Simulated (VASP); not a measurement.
# Vibrational modes of K₂TiF₆

K₂TiF₆ (space group P3̄m1, No. 164). Drawn are two of the zone-centre modes. The arrows give direction and relative size of each atom's displacement. Modes computed with PBEsol+D3(BJ) in VASP (6 × 6 × 6 k-points), at the computed lattice constants.

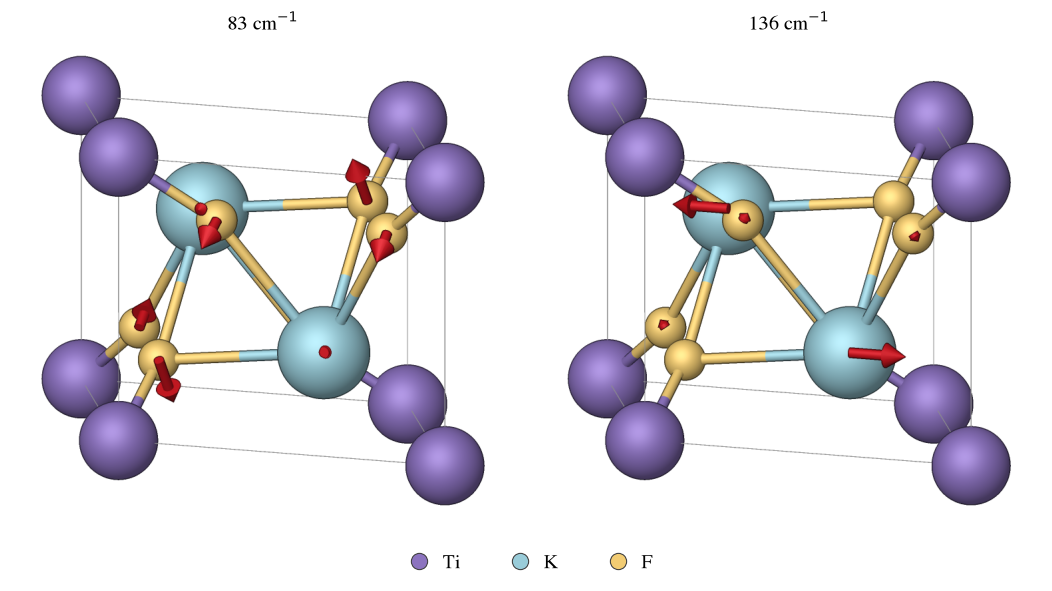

- The mode at 83 cm⁻¹ is twofold, so the motion can also point elsewhere; in it only K and F atoms move.
- The mode at 136 cm⁻¹ is twofold, so the motion can also point elsewhere; in it only K and F atoms move.

Measured cost: 3.8 min on 16 MPI ranks of Intel Xeon 6975P-C (Granite Rapids), shared host (VASP, finite displacements, PBEsol+D3(BJ), K2TiF6, 9 atoms, k-mesh 6×6×6, cutoff 520 eV).
